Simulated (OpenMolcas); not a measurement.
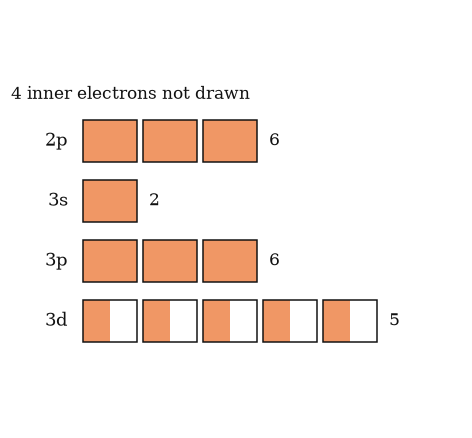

The outer shells of the leading configuration of the lowest level: a box for each of the 2l + 1 orbitals, shaded by the share of the shell that is filled, with the electron count at the right.

## Run report: Fe³⁺, multiconfigurational calculation (part 1 of 2)

Fe³⁺, among 6 point charges of −2 e at 1.71 Å, trigonal antiprism (D3d), axial distortion 0.96, whose field is part of the energies. Computed at this level: state-averaged CASSCF, active space 5 electrons in the shell 3d, basis ANO-RCC-VTZP, DKH2 scalar Hamiltonian, spin-orbit coupling by RASSI with atomic mean-field integrals (OpenMolcas).

Output (extracts):
```
--- SEWARD ---
Basis set label: FE.ANO-RCC...6S5P3D2F1G.

      Electronic valence basis set:
      ------------------
      Associated Effective Charge  26.000000 au
      Associated Actual Charge     26.000000 au
      Nuclear Model: Point charge

      Shell  nPrim  nBasis  Cartesian Spherical Contaminant
         s      21       6        X
         p      15       5        X
         d      10       3                 X
         f       6       2                 X
         g       4       1                 X
                  Relativistic Douglas-Kroll-Hess integrals:
                    - DKH order of Hamiltonian: 2
                    - DKH order of Properties : 0
                  Atomic mean-field integrals
--- RASSCF ---
Wave function specifications:
      -----------------------------

      Number of closed shell electrons          18
      Number of electrons in active shells       5
      Max number of holes in RAS1 space          0
      Max nr of electrons in RAS3 space          0
      Number of inactive orbitals                9
      Number of active orbitals                  5
      Number of secondary orbitals              45
      Spin quantum number                      2.5
      State symmetry                             1
Orbital specifications:
      -----------------------

      Symmetry species                           1   2
                                                ag  au
      Frozen orbitals                            0   0
      Inactive orbitals                          3   6
      Active orbitals                            5   0
      RAS1 orbitals                              0   0
      RAS2 orbitals                              5   0
      RAS3 orbitals                              0   0
      Secondary orbitals                        22  23
      Deleted orbitals                           0   0
      Number of basis functions                 30  29
      Number of CSFs                             1
      Number of root(s) required                 1
      Iter CI   SX   CI       RASSCF       Energy    max ROT     max BLB   max BLB  Level Ln srch  Step   QN
          iter iter root      energy       change     param      element    value   shift minimum  type update
 Nr of preliminary CI iterations:   1
      Total energies have been shifted. Add                -1000.00 au
        1   1   14    1  -280.36612827    0.00E+00  -2.01E-01*   6  12 2 -3.92E-01*  0.00   0.00    SX    NO
        2   1   23    1  -280.59403480   -2.28E-01*  6.42E-02    5  11 2  2.77E-01*  0.00   0.00    SX    NO
        3   1   19    1  -280.61677841   -2.27E-02* -8.07E-02    6  12 2 -1.36E-01*  0.00   0.00    SX    NO
        4   1   21    1  -280.62599835   -9.22E-03* -1.34E-01*   5  11 2  9.51E-02*  0.00   0.00    SX    NO
        5   1   16    1  -280.58255405    4.34E-02*  4.61E-02    5  11 2 -1.04E-01*  0.00   0.32    LS   YES
        6   1   18    1  -280.62296192   -4.04E-02* -7.53E-02    8  16 1  3.29E-02*  0.00   2.01    QN   YES
        7   1   19    1  -280.63545001   -1.25E-02*  3.75E-02    8  21 1 -1.26E-02*  0.00   0.74    QN   YES
        8   1   18    1  -280.63674360   -1.29E-03* -1.97E-02    7  17 1  6.64E-03*  0.00   0.65    QN   YES
        9   1   19    1  -280.63703104   -2.87E-04* -1.62E-02    4  17 1  5.81E-03*  0.00   0.64    QN   YES
       10   1   18    1  -280.63720362   -1.73E-04* -7.13E-03    8  21 1 -2.97E-03*  0.00   0.62    QN   YES
        ...
       30   1   18    1  -280.63731308   -1.66E-03*  2.94E-03    5  21 1  1.73E-03*  0.00   0.92    QN   YES
       31   1   14    1  -280.63733100   -1.79E-05*  4.62E-04    5  18 1 -3.75E-04*  0.00   0.89    QN   YES
       32   1   13    1  -280.63733170   -6.94E-07*  6.35E-05    5  18 1 -5.01E-05   0.00   1.07    QN   YES
       33   1   10    1  -280.63733170   -7.34E-09  -2.09E-05    5  13 1  1.26E-05   0.00   0.77    QN   YES
      Convergence after 33 iterations
       34   1   10    1  -280.63733170   -1.36E-09  -2.09E-05    7  12 1  3.81E-06   0.00   0.77    QN   YES
      Natural orbitals and occupation numbers for root  1
      sym 1:   1.000000   1.000000   1.000000   1.000000   1.000000
::    RASSCF root number  1 Total energy:  -1280.63733170
--- RASSCF ---
Wave function specifications:
      -----------------------------

      Number of closed shell electrons          18
      Number of electrons in active shells       5
      Max number of holes in RAS1 space          0
      Max nr of electrons in RAS3 space          0
      Number of inactive orbitals                9
      Number of active orbitals                  5
      Number of secondary orbitals              45
      Spin quantum number                      1.5
      State symmetry                             1
Orbital specifications:
      -----------------------

      Symmetry species                           1   2
                                                ag  au
      Frozen orbitals                            0   0
      Inactive orbitals                          3   6
      Active orbitals                            5   0
      RAS1 orbitals                              0   0
      RAS2 orbitals                              5   0
      RAS3 orbitals                              0   0
      Secondary orbitals                        22  23
      Deleted orbitals                           0   0
      Number of basis functions                 30  29
      Number of CSFs                            24
      Number of root(s) required                24
      Iter CI   SX   CI       RASSCF       Energy    max ROT     max BLB   max BLB  Level Ln srch  Step   QN
          iter iter root      energy       change     param      element    value   shift minimum  type update
 Nr of preliminary CI iterations:   1
      Total energies have been shifted. Add                -1000.00 au
        1   1   10    0  -280.42150907    0.00E+00  -1.57E-02    6  14 1 -2.16E-02*  0.38   0.00    SX    NO
        2   1   12    0  -280.42281374   -1.30E-03* -2.65E-03    4  11 2 -1.92E-02*  0.36   0.00    SX    NO
        3   1   11    0  -280.42295015   -1.36E-04* -1.80E-03    6  12 2  3.75E-03*  0.37   0.00    SX    NO
        4   1   10    0  -280.42297036   -2.02E-05*  3.93E-04    4  11 2 -2.86E-03*  0.36   0.00    SX    NO
        5   1   10    0  -280.42297393   -3.57E-06* -1.89E-04    6  12 2  9.72E-04*  0.36   0.70    QN   YES
        6   1    7    0  -280.42297477   -8.45E-07* -2.22E-05    4  11 2 -4.12E-05   0.36   1.01    QN   YES
        7   1    6    0  -280.42297478   -3.59E-09   6.23E-06    4  11 2 -1.34E-05   0.36   1.31    QN   YES
      Convergence after  7 iterations
        8   1    6    0  -280.42297478   -2.31E-10   6.23E-06    5  16 1 -2.71E-07   0.36   1.31    QN   YES
      Natural orbitals and occupation numbers for root  1
      sym 1:   1.433299   1.433305   1.000000   0.566695   0.566702
      Natural orbitals and occupation numbers for root  2
      sym 1:   1.247321   1.024393   1.605364   0.752679   0.370243
      Natural orbitals and occupation numbers for root  3
      sym 1:   1.263051   1.606271   1.008695   0.382533   0.739451
::    RASSCF root number  1 Total energy:  -1280.48626058
::    RASSCF root number  2 Total energy:  -1280.48508055
::    RASSCF root number  3 Total energy:  -1280.48508054
::    RASSCF root number  4 Total energy:  -1280.47452485
::    RASSCF root number  5 Total energy:  -1280.47138642
::    RASSCF root number  6 Total energy:  -1280.47138640
::    RASSCF root number  7 Total energy:  -1280.46858923
::    RASSCF root number  8 Total energy:  -1280.46858922
::    RASSCF root number  9 Total energy:  -1280.46748803
::    RASSCF root number 10 Total energy:  -1280.43573849
::    RASSCF root number 11 Total energy:  -1280.43573849
::    RASSCF root number 12 Total energy:  -1280.43300259
::    RASSCF root number 13 Total energy:  -1280.42952463
::    RASSCF root number 14 Total energy:  -1280.42952461
::    RASSCF root number 15 Total energy:  -1280.42834425
::    RASSCF root number 16 Total energy:  -1280.42119827
::    RASSCF root number 17 Total energy:  -1280.42119825
::    RASSCF root number 18 Total energy:  -1280.35499092
::    RASSCF root number 19 Total energy:  -1280.35499091
::    RASSCF root number 20 Total energy:  -1280.35286544
::    RASSCF root number 21 Total energy:  -1280.34768126
::    RASSCF root number 22 Total energy:  -1280.34310022
::    RASSCF root number 23 Total energy:  -1280.34310019
::    RASSCF root number 24 Total energy:  -1280.34201029
--- RASSCF ---
Wave function specifications:
      -----------------------------

      Number of closed shell electrons          18
      Number of electrons in active shells       5
      Max number of holes in RAS1 space          0
      Max nr of electrons in RAS3 space          0
      Number of inactive orbitals                9
      Number of active orbitals                  5
      Number of secondary orbitals              45
      Spin quantum number                      0.5
      State symmetry                             1
Orbital specifications:
      -----------------------

      Symmetry species                           1   2
                                                ag  au
      Frozen orbitals                            0   0
      Inactive orbitals                          3   6
      Active orbitals                            5   0
      RAS1 orbitals                              0   0
      RAS2 orbitals                              5   0
      RAS3 orbitals                              0   0
      Secondary orbitals                        22  23
      Deleted orbitals                           0   0
      Number of basis functions                 30  29
      Number of CSFs                            75
      Number of root(s) required                75
      Iter CI   SX   CI       RASSCF       Energy    max ROT     max BLB   max BLB  Level Ln srch  Step   QN
          iter iter root      energy       change     param      element    value   shift minimum  type update
 Nr of preliminary CI iterations:   1
      Total energies have been shifted. Add                -1000.00 au
        1   1   13    0  -280.29526128    0.00E+00  -2.53E-02    4  12 1 -1.19E-02*  0.00   0.00    SX    NO
        2   1   17    0  -280.29523476    2.65E-05*  3.15E-02    4  11 2 -1.73E-02*  0.00   0.00    SX    NO
        3   1   19    0  -280.29504793    1.87E-04*  4.26E-02    4  11 2  1.44E-02*  0.00   0.00    SX    NO
        4   1   17    0  -280.29427528    7.73E-04*  5.34E-02    4  11 2 -1.76E-02*  0.00   0.00    SX    NO
        5   1   19    0  -280.29395204    3.23E-04*  3.95E-02    4  11 2  2.01E-02*  0.00   0.47    SX   YES
        6   1   16    0  -280.29555771   -1.61E-03* -8.91E-03    4  12 1  5.56E-03*  0.00   0.73    QN   YES
        7   1   16    0  -280.29581404   -2.56E-04* -2.67E-03    4  12 1  1.48E-03*  0.00   1.28    QN   YES
        8   1   13    0  -280.29582697   -1.29E-05*  1.23E-03    6  12 2  5.17E-04*  0.00   0.86    QN   YES
        9   1   12    0  -280.29582751   -5.42E-07* -3.87E-04    6  19 1  1.40E-04*  0.00   0.65    QN   YES
       10   1   10    0  -280.29582778   -2.67E-07*  3.11E-05    4  11 2 -5.21E-05   0.00   0.95    QN   YES
       11   1    9    0  -280.29582778   -3.03E-09   1.36E-05    4  11 2  2.49E-05   0.00   0.72    QN   YES
      Convergence after 11 iterations
       12   1    9    0  -280.29582778   -6.72E-10   1.36E-05    7  17 1 -1.63E-06   0.00   0.72    QN   YES
      Natural orbitals and occupation numbers for root  1
      sym 1:   1.814567   0.999400   1.814568   0.185733   0.185732
      Natural orbitals and occupation numbers for root  2
      sym 1:   1.797879   1.018155   1.795651   0.219488   0.168827
      Natural orbitals and occupation numbers for root  3
      sym 1:   1.019066   0.207157   1.804158   0.180463   1.789156
::    RASSCF root number  1 Total energy:  -1280.42283420
::    RASSCF root number  2 Total energy:  -1280.42230711
::    RASSCF root number  3 Total energy:  -1280.42230710
::    RASSCF root number  4 Total energy:  -1280.41131855
::    RASSCF root number  5 Total energy:  -1280.40865960
::    RASSCF root number  6 Total energy:  -1280.40832699
::    RASSCF root number  7 Total energy:  -1280.40832698
::    RASSCF root number  8 Total energy:  -1280.40647951
::    RASSCF root number  9 Total energy:  -1280.40516073
::    RASSCF root number 10 Total energy:  -1280.40516072
::    RASSCF root number 11 Total energy:  -1280.40124073
::    RASSCF root number 12 Total energy:  -1280.40124073
::    RASSCF root number 13 Total energy:  -1280.39614840
::    RASSCF root number 14 Total energy:  -1280.38080631
::    RASSCF root number 15 Total energy:  -1280.38080630
::    RASSCF root number 16 Total energy:  -1280.38056118
::    RASSCF root number 17 Total energy:  -1280.37513852
::    RASSCF root number 18 Total energy:  -1280.37513851
::    RASSCF root number 19 Total energy:  -1280.36607889
::    RASSCF root number 20 Total energy:  -1280.36607888
::    RASSCF root number 21 Total energy:  -1280.36350141
::    RASSCF root number 22 Total energy:  -1280.35436166
::    RASSCF root number 23 Total energy:  -1280.35436165
::    RASSCF root number 24 Total energy:  -1280.35290174
::    RASSCF root number 25 Total energy:  -1280.35158033
::    RASSCF root number 26 Total energy:  -1280.34752001
::    RASSCF root number 27 Total energy:  -1280.34752000
::    RASSCF root number 28 Total energy:  -1280.34640056
::    RASSCF root number 29 Total energy:  -1280.34019917
::    RASSCF root number 30 Total energy:  -1280.34019914
--- RASSI ---
SPIN-FREE ENERGIES:
  (Shifted by EMIN (a.u.) =      -1280.6373317037)

 SF State       Relative EMIN(au)   Rel lowest level(eV)    D:o, cm**(-1)      L_eff

     1             0.0000000000        0.0000000000              0.0000         0.0
     2             0.1510711232        4.1108546844          33156.2791         3.4
     3             0.1522511580        4.1429650657          33415.2668         3.4
     4             0.1522511588        4.1429650889          33415.2670         3.4
     5             0.1628068563        4.4302002504          35731.9748         3.9
     6             0.1659452858        4.5156012680          36420.7804         4.0
     7             0.1659452997        4.5156016464          36420.7835         4.0
     8             0.1687424778        4.5917167384          37034.6931         4.0
     9             0.1687424807        4.5917168173          37034.6937         4.0
    10             0.1698436715        4.6216817462          37276.3772         4.0
    11             0.2015932094        5.4856306865          44244.5953         2.2
    12             0.2015932137        5.4856308015          44244.5963         2.2
    13             0.2043291147        5.5600784615          44845.0571         2.1
    14             0.2078070751        5.6547185850          45608.3812         2.1
    15             0.2078070906        5.6547190081          45608.3846         2.1
    16             0.2089874527        5.6868382957          45867.4441         2.1
    26             0.2144975009        5.8367743460          47076.7599         5.2
    27             0.2150245965        5.8511173466          47192.4440         5.2
    28             0.2150246010        5.8511174698          47192.4450         5.2
    17             0.2161334357        5.8812904005          47435.8061         2.0
    18             0.2161334539        5.8812908956          47435.8101         2.0
    29             0.2260131548        6.1501312513          49604.1538         5.5
    30             0.2286721037        6.2224849383          50187.7257         5.7
    31             0.2290047173        6.2315358133          50260.7259         5.7
    32             0.2290047209        6.2315359139          50260.7267         5.7
    33             0.2308521923        6.2818081713          50666.1998         5.6
    34             0.2321709781        6.3176941606          50955.6398         5.6
    35             0.2321709813        6.3176942483          50955.6405         5.6
    36             0.2360909689        6.4243625428          51815.9784         5.9
    37             0.2360909689        6.4243625428          51815.9784         5.9
    38             0.2411833070        6.5629321221          52933.6174         6.0
    39             0.2565253948        6.9804115998          56300.8165         4.0
    40             0.2565253990        6.9804117153          56300.8174         4.0
    41             0.2567705232        6.9870818845          56354.6159         4.1
    42             0.2621931862        7.1346400595          57544.7529         3.1
    43             0.2621931896        7.1346401532          57544.7536         3.1
    44             0.2712528134        7.3811650752          59533.1112         3.7
    45             0.2712528187        7.3811652209          59533.1124         3.7
    46             0.2738302887        7.4513017529          60098.8017         3.5
    19             0.2823407866        7.6828841982          61966.6401         3.0
Eigenvalues of complex Hamiltonian:
   -----------------------------------
  (Shifted by EMIN (a.u.) =      -1280.6373317037)

 SO State       Relative EMIN(au)   Rel lowest level(eV)    D:o, cm**(-1)     J-value

     1            -0.0001255812        0.0000000000              0.0000         1.2
     2            -0.0001255812        0.0000000000              0.0000         1.2
     3            -0.0001248324        0.0000203764              0.1643         2.1
     4            -0.0001248324        0.0000203764              0.1643         2.1
     5            -0.0001244616        0.0000304660              0.2457         2.5
     6            -0.0001244616        0.0000304660              0.2457         2.5
     7             0.1508641527        4.1086399669          33138.4162         3.0
     8             0.1508641527        4.1086399669          33138.4162         3.0
     9             0.1508947248        4.1094718781          33145.1260         2.7
    10             0.1508947248        4.1094718781          33145.1260         2.7
    11             0.1516657570        4.1304527326          33314.3480         2.9
    12             0.1516657570        4.1304527326          33314.3480         2.9
    13             0.1519634111        4.1385523143          33379.6755         3.2
    14             0.1519634111        4.1385523143          33379.6755         3.2
    15             0.1522198666        4.1455308236          33435.9610         3.2
    16             0.1522198666        4.1455308236          33435.9610         3.2
    17             0.1524638897        4.1521710304          33489.5179         2.9
    18             0.1524638897        4.1521710304          33489.5179         2.9
    19             0.1625820107        4.4274991273          35710.1887         3.4
    20             0.1625820107        4.4274991273          35710.1887         3.4
    21             0.1626470696        4.4292694703          35724.4675         3.4
    22             0.1626470696        4.4292694703          35724.4675         3.4
    23             0.1655072408        4.5070986941          36352.2025         3.4
    24             0.1655072408        4.5070986941          36352.2025         3.4
    25             0.1657393323        4.5134142258          36403.1407         3.7
    26             0.1657393323        4.5134142258          36403.1407         3.7
    27             0.1659455042        4.5190244486          36448.3902         3.6
    28             0.1659455042        4.5190244486          36448.3902         3.6
    29             0.1661252369        4.5239152240          36487.8370         3.1
    30             0.1661252369        4.5239152240          36487.8370         3.1
    31             0.1684971045        4.5884570294          37008.4018         3.3
    32             0.1684971045        4.5884570294          37008.4018         3.3
    33             0.1685836569        4.5908122400          37027.3978         3.5
    34             0.1685836569        4.5908122400          37027.3978         3.5
    35             0.1686493938        4.5926010322          37041.8254         3.6
    36             0.1686493938        4.5926010322          37041.8254         3.6
    37             0.1687283352        4.5947491383          37059.1511         3.4
    38             0.1687283352        4.5947491383          37059.1511         3.4
    39             0.1696974276        4.6211194847          37271.8422         4.0
    40             0.1696974276        4.6211194847          37271.8422         4.0
    41             0.1697212736        4.6217683694          37277.0759         3.7
Weights of the five most important spin-orbit-free states for each spin-orbit state.
```

(Continued in part 2.) Outcome of the run: converged.

The OpenMolcas run behind this took 43 s (wall time) on one thread (processor not recorded). Command: `OMP_NUM_THREADS=1 MOLCAS_MEM=1689 MOLCAS_PROJECT=a pymolcas a.inp > a.log`.
